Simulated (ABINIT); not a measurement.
Two runs on SiC (F-43m).

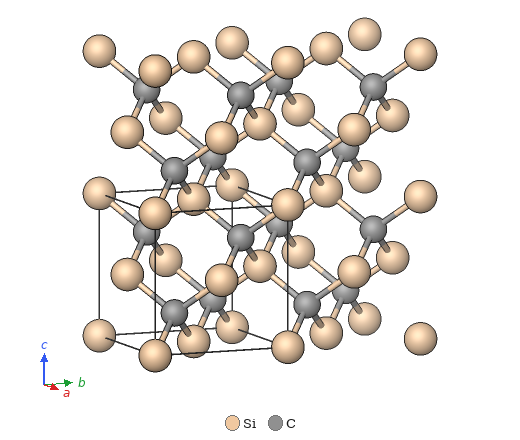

The structure (silicon light orange, carbon grey). Bonds to atoms that aren't drawn are left out. 1×2×2 conventional cells are drawn. Some periodic images of atoms are drawn too.

```
Si C
1.0
     0.00000    2.17900    2.17900
     2.17900    0.00000    2.17900
     2.17900    2.17900    0.00000
Si C
1 1
Direct
  0.00000 0.00000 0.00000
  0.25000 0.25000 0.25000
```

The cell and positions come from the Crystallography Open Database and are kept as given unless a step says otherwise.

The first (ABINIT, G0W0 on LDA, norm-conserving files, 6×6×6 mesh, 69 bands, screening to 149.7 eV, Godby-Needs plasmon pole) moved the gap on the mesh from 1.33 eV to 2.13 eV.

**Question.** What gap does the second give (ABINIT, G0W0 on LDA, norm-conserving files, 6×6×6 mesh, 108 bands, screening to 203.5 eV, Godby-Needs plasmon pole)?

2.23 eV, that is +0.09 eV from the first. More bands and a higher cutoff deepen the correlation part, unequally for the two edges.

In the G0W0 run levels were corrected at 3 k points alone, so a gap called «on the mesh» is the least over those, and an edge elsewhere would be missed.

Measured cost of this study's runs, whether or not they are used above (ABINIT, LDA, SiC, 2 atoms, cutoff 37 Ha), all on 4 MPI ranks of Arm Neoverse V1, shared host:

| run | k-mesh | bands | screening cutoff | frequencies | wall time |
| --- | --- | --- | --- | --- | --- |
| SCF | 8×8×8 | – | – | – | 4 s |
| states at fixed density | 6×6×6 | 537 | – | – | 16 s |
| screening | 6×6×6 | 69 | 5.5 Ha | plasmon pole | 23 s |
| G0W0 self-energy | 6×6×6 | 69 | 5.5 Ha | plasmon pole | 5 s |
| screening | 6×6×6 | 108 | 7.5 Ha | plasmon pole | 41 s |
| G0W0 self-energy | 6×6×6 | 108 | 7.5 Ha | plasmon pole | 13 s |

Each time is that of one step. Some steps read the files of earlier runs, which need not all be listed here.

[Paths, hosts, dates, memory and timing lines, banners, echoed tables and standing remarks are left out of the program output.]

[Logs are printed without paths, hosts, clocks, repeated set-up lines and the standing remarks that a program may print on its own settings, such as how far it seeks lower states.]

[Runs of the session that timed out or met a known fault of the program may be left out.]

[Hosts, paths, dates, database ids (printed as entryN), source tags and the programs' standing remarks are cut or masked in the printed files.]

[G0W0 gaps are taken among the corrected bands and points alone; a level outside them can change the order at an edge.]

[Where the unnamed code stands beside ABINIT at settings called matched, ABINIT's density can come from a denser mesh and the files from another edition; pairs whose starting gaps differed by over 0.03 eV were left out, so agreement reads better than it is.]
